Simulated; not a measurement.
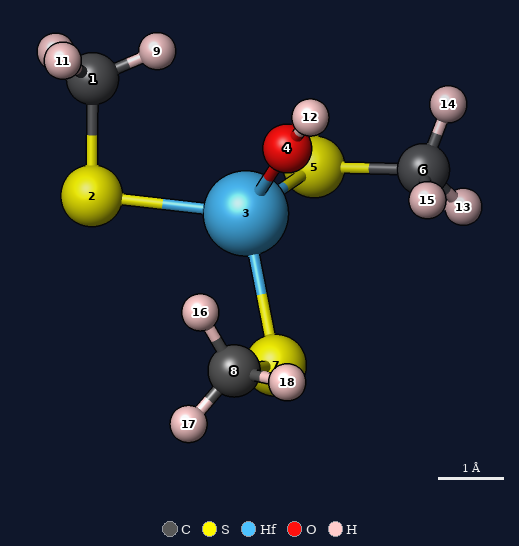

*The input geometry (ball-and-stick view, seen at a tilt; atoms are numbered from 1 in the order of the input). Sticks mark near contacts.*

Bond lengths as drawn: C–H 1.09 Å, C–S 1.83 Å, Hf–O 1.91 Å, Hf–S 2.42 Å and H–O 0.95 Å.

# Molecular dynamics, with input and output: C$_{3}$H$_{10}$HfOS$_{3}$

The run: molecular dynamics of C$_{3}$H$_{10}$HfOS$_{3}$, SMILES C[S][Hf]([OH])([S]C)[S]C. Method and program: RKS revPBE/def2-SVP.

The geometry comes from this level: PBE0-D4/def2-TZVP. Figures and captions count atoms from 1; the log counts them from 0 in places.

Input
```yaml
crystal:
  periodic: [false, false, false]
  atoms:
    - {symbol: C, position_ang: [2.372977, -1.170164, -1.743349]}
    - {symbol: S, position_ang: [2.281678, -1.191113, 0.082276]}
    - {symbol: Hf, position_ang: [0.258610, 0.133616, 0.232814]}
    - {symbol: O, position_ang: [-1.064343, -0.515325, -0.987102]}
    - {symbol: S, position_ang: [0.826644, 2.437679, -0.252959]}
    - {symbol: C, position_ang: [-0.904769, 3.014100, -0.360753]}
    - {symbol: S, position_ang: [-0.542393, 0.026596, 2.516412]}
    - {symbol: C, position_ang: [-1.139555, -1.697429, 2.401943]}
    - {symbol: H, position_ang: [1.676029, -0.461822, -2.199179]}
    - {symbol: H, position_ang: [3.381661, -0.874220, -2.028562]}
    - {symbol: H, position_ang: [2.160263, -2.166578, -2.127777]}
    - {symbol: H, position_ang: [-1.752346, -0.809042, -1.574351]}
    - {symbol: H, position_ang: [-1.011267, 3.889727, 0.278280]}
    - {symbol: H, position_ang: [-1.134272, 3.281151, -1.391342]}
    - {symbol: H, position_ang: [-1.627748, 2.266153, -0.022841]}
    - {symbol: H, position_ang: [-0.830010, -2.198722, 1.480596]}
    - {symbol: H, position_ang: [-0.723968, -2.256690, 3.239141]}
    - {symbol: H, position_ang: [-2.227202, -1.707886, 2.456763]}
basis:
  gaussian: {orbitals: def2-SVP}
hamiltonian: {xc: {name: revPBE}}
md: {timestep: 1 fs, n_steps: 20, ensemble: nvt_nose_hoover, temperature: 700, initial_velocities: maxwell_boltzmann, seed: 51}
```

Launch command:
```bash
dft run in.yaml --threads 4 --pin off --events-out ev --progress --plain --max-ram 46080MiB --backend cuda --devices 0, --max-vram 37GiB
```

Output
```
Functional definition: revPBE
  name "revPBE"
  cite "Zhang & Yang, Phys. Rev. Lett. 80, 890 (1998) doi:10.1103/PhysRevLett.80.890"
  cite "Perdew, Burke & Ernzerhof, Phys. Rev. Lett. 77, 3865 (1996) doi:10.1103/PhysRevLett.77.3865"
  parameter kappa = 1.245
  parameter beta = 0.06672455060314922
  exchange = pbe_x(kappa = kappa, mu = beta*pi^2/3)
  correlation = pbe_c(beta = beta)
2126 factors; their error is unknown
mean field evaluation 1: about -39100.6500 eV, gradient 9.2e1 eV
mean field evaluation 2: about -38986.4439 eV, gradient 2.3e2 eV
mean field evaluation 4: about -39118.2173 eV, gradient 2.0e1 eV
mean field evaluation 8: about -39119.1819 eV, gradient 3.7e-1 eV
mean field evaluation 16: about -39119.0419 eV, gradient 2.9e-3 eV
mean field -39119.04187296 eV, -1437.5982729922 hartree, gradient 3.4e-5 eV, S^2 0.000000; 0 other end points of the search recorded, 0 dependent functions left out
the calculation of the forces begins
reference -39119.04197771 eV, -1437.5982768417 hartree; 48, 48 occupied and 144, 144 virtual orbitals, 2126 factors
md step     0: t =     0.00 fs  T =   700.0 K  F+E_penalty+E_count = -39119.04187296 eV  E_kin = 1.447712 eV  conserved = -39117.59416097 eV  (33 SCF iters)
these checks for a lower state are left out or cut short: starts, cluster_reference, orbital_swaps, neighbouring_geometries, increment
2126 factors; their error is unknown
mean field -39118.91805574 eV, -1437.5937227935 hartree, gradient 1.9e-5 eV, S^2 0.000000; 0 other end points of the search recorded, 0 dependent functions left out
[... from here on the field's lines of each further geometry are left out, up to the last ...]
md step     1: t =     1.00 fs  T =   645.0 K  F+E_penalty+E_count = -39118.91805574 eV  E_kin = 1.333929 eV  conserved = -39117.58412942 eV  (32 SCF iters)
md step     2: t =     2.00 fs  T =   550.1 K  F+E_penalty+E_count = -39118.71103456 eV  E_kin = 1.137626 eV  conserved = -39117.57343394 eV  (32 SCF iters)
md step     3: t =     3.00 fs  T =   481.1 K  F+E_penalty+E_count = -39118.57204716 eV  E_kin = 0.995035 eV  conserved = -39117.57710144 eV  (32 SCF iters)
md step     4: t =     4.00 fs  T =   428.9 K  F+E_penalty+E_count = -39118.46467085 eV  E_kin = 0.887012 eV  conserved = -39117.57786296 eV  (32 SCF iters)
md step     5: t =     5.00 fs  T =   385.2 K  F+E_penalty+E_count = -39118.37056910 eV  E_kin = 0.796734 eV  conserved = -39117.57420750 eV  (32 SCF iters)
md step     6: t =     6.00 fs  T =   365.8 K  F+E_penalty+E_count = -39118.33111558 eV  E_kin = 0.756443 eV  conserved = -39117.57526911 eV  (32 SCF iters)
md step     7: t =     7.00 fs  T =   363.1 K  F+E_penalty+E_count = -39118.33016904 eV  E_kin = 0.750856 eV  conserved = -39117.58019946 eV  (32 SCF iters)
md step     8: t =     8.00 fs  T =   352.9 K  F+E_penalty+E_count = -39118.30723533 eV  E_kin = 0.729839 eV  conserved = -39117.57863877 eV  (32 SCF iters)
md step     9: t =     9.00 fs  T =   352.7 K  F+E_penalty+E_count = -39118.29747377 eV  E_kin = 0.729344 eV  conserved = -39117.56979585 eV  (32 SCF iters)
md step    10: t =    10.00 fs  T =   410.8 K  F+E_penalty+E_count = -39118.42128969 eV  E_kin = 0.849675 eV  conserved = -39117.57381714 eV  (32 SCF iters)
md step    11: t =    11.00 fs  T =   497.8 K  F+E_penalty+E_count = -39118.61664101 eV  E_kin = 1.029458 eV  conserved = -39117.59010218 eV  (32 SCF iters)
md step    12: t =    12.00 fs  T =   520.1 K  F+E_penalty+E_count = -39118.66180563 eV  E_kin = 1.075568 eV  conserved = -39117.59002152 eV  (32 SCF iters)
md step    13: t =    13.00 fs  T =   472.5 K  F+E_penalty+E_count = -39118.54947931 eV  E_kin = 0.977283 eV  conserved = -39117.57687923 eV  (32 SCF iters)
md step    14: t =    14.00 fs  T =   430.8 K  F+E_penalty+E_count = -39118.45841883 eV  E_kin = 0.890918 eV  conserved = -39117.57306310 eV  (32 SCF iters)
md step    15: t =    15.00 fs  T =   427.0 K  F+E_penalty+E_count = -39118.45349296 eV  E_kin = 0.883079 eV  conserved = -39117.57688013 eV  (32 SCF iters)
md step    16: t =    16.00 fs  T =   437.9 K  F+E_penalty+E_count = -39118.47860699 eV  E_kin = 0.905728 eV  conserved = -39117.58032841 eV  (32 SCF iters)
md step    17: t =    17.00 fs  T =   435.9 K  F+E_penalty+E_count = -39118.47434786 eV  E_kin = 0.901549 eV  conserved = -39117.58130938 eV  (32 SCF iters)
md step    18: t =    18.00 fs  T =   416.4 K  F+E_penalty+E_count = -39118.42971825 eV  E_kin = 0.861202 eV  conserved = -39117.57813178 eV  (32 SCF iters)
md step    19: t =    19.00 fs  T =   400.2 K  F+E_penalty+E_count = -39118.39352583 eV  E_kin = 0.827756 eV  conserved = -39117.57651317 eV  (32 SCF iters)
the calculation of the forces begins
reference -39118.40157449 eV, -1437.5747424575 hartree; 48, 48 occupied and 144, 144 virtual orbitals, 2126 factors
2126 factors; their error is unknown
mean field -39118.40147071 eV, -1437.5747386437 hartree, gradient 1.5e-5 eV, S^2 0.000000; 1 other end points of the search recorded, 0 dependent functions left out
the calculation of the forces begins
reference -39118.40157449 eV, -1437.5747424575 hartree; 48, 48 occupied and 144, 144 virtual orbitals, 2126 factors
md step    20: t =    20.00 fs  T =   405.5 K  F+E_penalty+E_count = -39118.40147071 eV  E_kin = 0.838591 eV  conserved = -39117.57481010 eV  (35 SCF iters)
```

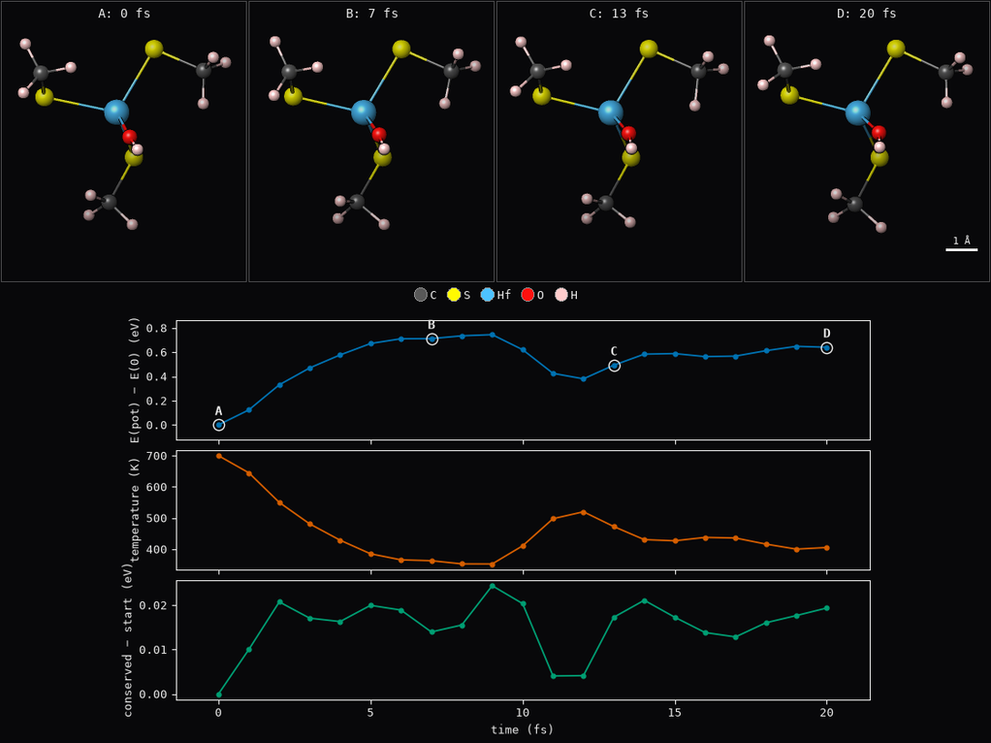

*Frames of the molecular dynamics (ball-and-stick, seen at a tilt) above the curves, on which the letters mark them.*

The trajectory kept here has 21 frames over 20 fs. The temperature starts at 700 K, ranges from 353 to 700 K and averages 441 K over the second half. The potential energy ends 0.640 eV above its first value. The conserved quantity stays within 0.024 eV. After an unweighted best fit of the last frame on the first, the root-mean-square displacement is 0.15 Å, and H13 has moved furthest (0.24 Å).

```
Total energy: -39118.40157449 eV, -1437.5747424575 hartree
Atom 0 at     2.396900    -1.091938    -1.848152 Å, force     0.610080     1.283468     0.733058 eV/Å
Atom 1 at     2.254954    -1.104298     0.015131 Å, force     2.035245    -1.401301    -0.407370 eV/Å
Atom 2 at     0.287095     0.085077     0.260336 Å, force    -2.299861     1.855412     0.134119 eV/Å
Atom 3 at    -1.117034    -0.283106    -1.042152 Å, force     0.407858    -0.148020     0.422789 eV/Å
Atom 4 at     0.839585     2.415594    -0.293753 Å, force    -0.624075    -0.105393    -0.040909 eV/Å
Atom 5 at    -0.962471     2.937588    -0.425865 Å, force     1.614774     1.479292    -0.759295 eV/Å
Atom 6 at    -0.595311     0.100250     2.580735 Å, force    -0.002286    -0.608432    -0.204204 eV/Å
Atom 7 at    -1.257690    -1.680645     2.401924 Å, force    -1.218098     1.216759     1.445828 eV/Å
Atom 8 at     1.690295    -0.353447    -2.267586 Å, force    -0.112554    -0.336774    -0.384064 eV/Å
Atom 9 at     3.412481    -0.789942    -2.135348 Å, force     0.404869     0.714752     0.299071 eV/Å
Atom 10 at     2.408586    -2.076149    -2.256535 Å, force    -0.990543    -1.506004    -0.438781 eV/Å
Atom 11 at    -1.682103    -0.784936    -1.629161 Å, force    -0.314372    -0.244196    -0.342401 eV/Å
Atom 12 at    -1.154282     3.690880     0.322048 Å, force     0.012360     0.779001     0.681218 eV/Å
Atom 13 at    -1.236347     3.352486    -1.407270 Å, force     0.575722     0.344028    -0.440538 eV/Å
Atom 14 at    -1.709153     2.225147    -0.311887 Å, force    -1.489156    -2.467582     0.691428 eV/Å
Atom 15 at    -0.851300    -2.102558     1.493983 Å, force    -0.163388    -0.646644    -0.985199 eV/Å
Atom 16 at    -0.817830    -2.274790     3.233212 Å, force    -0.254858     0.105645    -0.020016 eV/Å
Atom 17 at    -2.425155    -1.637389     2.481847 Å, force     1.808284    -0.314010    -0.384734 eV/Å
Dipole moment:    -0.483562    -0.567731    -0.641882 e Å
```

Trajectory as extended XYZ (Å, eV, eV/Å), 6 of the 21 frames kept, from step=0 to step=20
```
18
Properties=species:S:1:pos:R:3:forces:R:3 step=0 time_fs=0.0 energy=-39119.04187 temperature=700.0
C     2.3730   -1.1702   -1.7433   -0.0026  -0.0184   0.1084
S     2.2817   -1.1911    0.0823    0.2732  -0.1728   0.5240
Hf    0.2586    0.1336    0.2328    0.2446   0.1151   0.2157
O    -1.0643   -0.5153   -0.9871    0.0227  -0.0121  -0.0041
S     0.8266    2.4377   -0.2530    0.6008   0.1589  -0.0154
C    -0.9048    3.0141   -0.3608    0.1022  -0.0266  -0.0076
S    -0.5424    0.0266    2.5164    0.0847   0.4928   0.3669
C    -1.1396   -1.6974    2.4019    0.0184   0.1043   0.0156
H     1.6760   -0.4618   -2.1992   -0.3291   0.3753  -0.2758
H     3.3817   -0.8742   -2.0286    0.5619   0.1515  -0.1989
H     2.1603   -2.1666   -2.1278   -0.0978  -0.5628  -0.2589
H    -1.7523   -0.8090   -1.5744   -0.5572  -0.2455  -0.4836
H    -1.0113    3.8897    0.2783   -0.0963   0.5032   0.3381
H    -1.1343    3.2812   -1.3913   -0.1629   0.1802  -0.5743
H    -1.6277    2.2662   -0.0228   -0.4051  -0.3447   0.1886
H    -0.8300   -2.1987    1.4806    0.1590  -0.3045  -0.4507
H    -0.7240   -2.2567    3.2391    0.2034  -0.3454   0.4656
H    -2.2272   -1.7079    2.4568   -0.6200  -0.0487   0.0464
18
Properties=species:S:1:pos:R:3:forces:R:3 step=4 time_fs=4.0 energy=-39118.46467 temperature=428.9
C     2.3845   -1.1427   -1.7450   -0.7812  -0.8824  -1.3054
S     2.2677   -1.1694    0.0624    0.4586  -0.1972   0.8584
Hf    0.2637    0.1215    0.2359    0.7643   0.9479   1.1699
O    -1.0468   -0.4533   -0.9721   -1.9084  -1.0055  -1.7488
S     0.8232    2.4305   -0.2635    0.8960   0.3014   0.2108
C    -0.9122    3.0072   -0.3697   -0.9508  -0.7776   0.5740
S    -0.5558    0.0426    2.5302    0.2657   0.1692   0.0670
C    -1.1418   -1.6862    2.3987   -0.1223  -1.1903  -0.7744
H     1.6499   -0.5199   -2.3320    0.3237   0.3044   0.6319
H     3.4207   -0.7690   -1.9750   -0.5270  -0.7316  -0.3492
H     2.0361   -2.1934   -2.0761    1.3225   0.9689   0.0272
H    -1.7290   -0.8149   -1.5751    0.4831   0.2811   0.4235
H    -1.0952    3.9093    0.3086    0.1514  -0.9168  -0.5661
H    -1.0275    3.2939   -1.4500   -0.6048  -0.2207   0.5982
H    -1.5762    2.0833   -0.0108    0.5107   2.0307  -0.8668
H    -0.9652   -2.2967    1.4290    0.4497   0.8422   1.0150
H    -0.7913   -2.2733    3.2770    0.0991   0.0454  -0.2656
H    -2.2275   -1.6557    2.4233   -0.8303   0.0308   0.3003
18
Properties=species:S:1:pos:R:3:forces:R:3 step=8 time_fs=8.0 energy=-39118.30724 temperature=352.9
C     2.3870   -1.1241   -1.7609   -0.6661   0.8008  -0.6290
S     2.2560   -1.1487    0.0465    0.8126  -0.3773   0.8834
Hf    0.2694    0.1103    0.2400    0.8147   1.5202   1.7233
O    -1.0437   -0.3991   -0.9705   -1.7047  -0.8701  -1.5492
S     0.8240    2.4248   -0.2730    0.8122   0.3158   0.3606
C    -0.9283    2.9922   -0.3737    1.5795   0.8452  -1.3349
S    -0.5680    0.0594    2.5443    0.3639  -0.2106  -0.1789
C    -1.1471   -1.6871    2.3885   -3.3192   0.1340   1.3752
H     1.6602   -0.5252   -2.3806    0.2545   0.3839   0.7135
H     3.4051   -0.7602   -1.9754    0.1130  -0.4640  -0.4600
H     2.0865   -2.1217   -2.0337    0.6898  -1.1724  -0.6951
H    -1.6885   -0.8022   -1.5597   -0.1624  -0.0359  -0.1518
H    -1.1609    3.8284    0.2800    0.0656   0.5000   0.4766
H    -1.0096    3.2811   -1.4416   -0.6636  -0.0340   0.1962
H    -1.4843    2.1421   -0.1049   -1.8388  -1.2651   0.2580
H    -1.0311   -2.2930    1.4897    0.8279  -0.0527  -0.7484
H    -0.8408   -2.2868    3.2845    0.0730   0.2496  -0.4056
H    -2.3384   -1.6052    2.4321    1.9481  -0.2673   0.1661
18
Properties=species:S:1:pos:R:3:forces:R:3 step=12 time_fs=12.0 energy=-39118.66181 temperature=520.1
C     2.3816   -1.1008   -1.7849    0.4788  -1.5073  -0.0651
S     2.2483   -1.1298    0.0346    1.3696  -0.7155   0.4569
Hf    0.2757    0.1003    0.2455   -0.0640   1.8653   1.6892
O    -1.0562   -0.3526   -0.9831   -1.6253  -0.9670  -1.5279
S     0.8285    2.4205   -0.2809    0.3219   0.2985   0.2716
C    -0.9301    2.9821   -0.3891   -0.4040  -1.1840   0.3992
S    -0.5785    0.0753    2.5576    0.3456  -0.4355  -0.2589
C    -1.1880   -1.6876    2.3912    0.9658   0.2858  -0.1581
H     1.6951   -0.4680   -2.3364   -0.6169   0.5343  -0.2247
H     3.4056   -0.8162   -2.0413    0.4182   0.2329  -0.1245
H     2.2480   -2.1697   -2.0801   -0.0375   0.3788  -0.2867
H    -1.6771   -0.8036   -1.5734    0.0355   0.1095   0.0265
H    -1.2123    3.7950    0.3034    0.3024   0.0757   0.1171
H    -1.0886    3.2699   -1.4195   -0.2850   0.4338  -0.7682
H    -1.6047    2.1001   -0.1883    0.1102   0.6284  -0.0242
H    -0.9796   -2.2778    1.4717    0.3505   0.3047  -0.0881
H    -0.8714   -2.2753    3.2481    0.5059  -0.3227   0.5280
H    -2.2320   -1.5883    2.4661   -2.1717  -0.0157   0.0379
18
Properties=species:S:1:pos:R:3:forces:R:3 step=16 time_fs=16.0 energy=-39118.47861 temperature=437.9
C     2.3820   -1.0917   -1.8119    1.2539  -0.8830  -0.9871
S     2.2472   -1.1144    0.0250    1.8743  -1.1190  -0.0416
Hf    0.2820    0.0919    0.2525   -1.3323   1.9194   1.0308
O    -1.0825   -0.3144   -1.0087   -1.0906  -0.9465  -1.0679
S     0.8346    2.4177   -0.2876   -0.2271   0.1765   0.0977
C    -0.9353    2.9625   -0.4044   -2.2386  -0.5250  -0.5380
S    -0.5874    0.0892    2.5698    0.2100  -0.5911  -0.2486
C    -1.2242   -1.6845    2.3954   -0.0197  -0.0640   0.1137
H     1.6699   -0.3567   -2.3031    0.4591  -0.8918   0.1022
H     3.4470   -0.8427   -2.1213   -0.7158   0.5149   0.5089
H     2.3963   -2.1847   -2.1729   -0.9705   1.1495   0.1731
H    -1.6846   -0.8011   -1.6041    0.2995   0.3035   0.2827
H    -1.2182    3.7745    0.3431    0.5251  -0.6162  -0.5888
H    -1.2021    3.3085   -1.4665    0.6016  -0.0505   0.9938
H    -1.7379    2.1022   -0.2606    1.4561   1.1789   0.0945
H    -0.8813   -2.2232    1.4360   -0.5748   0.5675   0.8811
H    -0.8415   -2.2919    3.2602   -0.0876   0.3055  -0.3889
H    -2.3414   -1.5860    2.5011    0.5777  -0.4287  -0.4176
18
Properties=species:S:1:pos:R:3:forces:R:3 step=20 time_fs=20.0 energy=-39118.40147 temperature=405.5
C     2.3969   -1.0919   -1.8482    0.6101   1.2835   0.7331
S     2.2550   -1.1043    0.0151    2.0352  -1.4013  -0.4074
Hf    0.2871    0.0851    0.2603   -2.2999   1.8554   0.1341
O    -1.1170   -0.2831   -1.0422    0.4079  -0.1480   0.4228
S     0.8396    2.4156   -0.2938   -0.6241  -0.1054  -0.0409
C    -0.9625    2.9376   -0.4259    1.6148   1.4793  -0.7593
S    -0.5953    0.1003    2.5807   -0.0023  -0.6084  -0.2042
C    -1.2577   -1.6806    2.4019   -1.2181   1.2168   1.4458
H     1.6903   -0.3534   -2.2676   -0.1126  -0.3368  -0.3841
H     3.4125   -0.7899   -2.1353    0.4049   0.7148   0.2991
H     2.4086   -2.0761   -2.2565   -0.9905  -1.5060  -0.4388
H    -1.6821   -0.7849   -1.6292   -0.3144  -0.2442  -0.3424
H    -1.1543    3.6909    0.3220    0.0124   0.7790   0.6812
H    -1.2363    3.3525   -1.4073    0.5757   0.3440  -0.4405
H    -1.7092    2.2251   -0.3119   -1.4892  -2.4676   0.6914
H    -0.8513   -2.1026    1.4940   -0.1634  -0.6466  -0.9852
H    -0.8178   -2.2748    3.2332   -0.2549   0.1056  -0.0200
H    -2.4252   -1.6374    2.4818    1.8083  -0.3140  -0.3847
```

Summary

```csv
quantity,value
outcome,finished
mean temperature over the second half,441 K
trajectory,"20 steps, 20 fs"
ensemble,nvt_nose_hoover
temperature in the input,700 K
time step,1 fs
potential energy (last step),−39118.4016 eV
SCF solution under orbital rotations (last step),stable
largest force (length of the vector) (last step),2.964 eV/Å
dipole moment (last step),4.73 D
hardware,"4 CPU threads, shared host"
wall time,28 s (CPU time 44 s)
peak memory,0.88 GiB
```

Notes

So short a trajectory is not equilibrated. The temperature stays far from the 700 K of the thermostat over the second half: the run isn't equilibrated.

Hardware used: one NVIDIA H100 GPU, with 4 threads of AMD EPYC 7R13. The machine and GPU were shared with other jobs. The program was a development build.
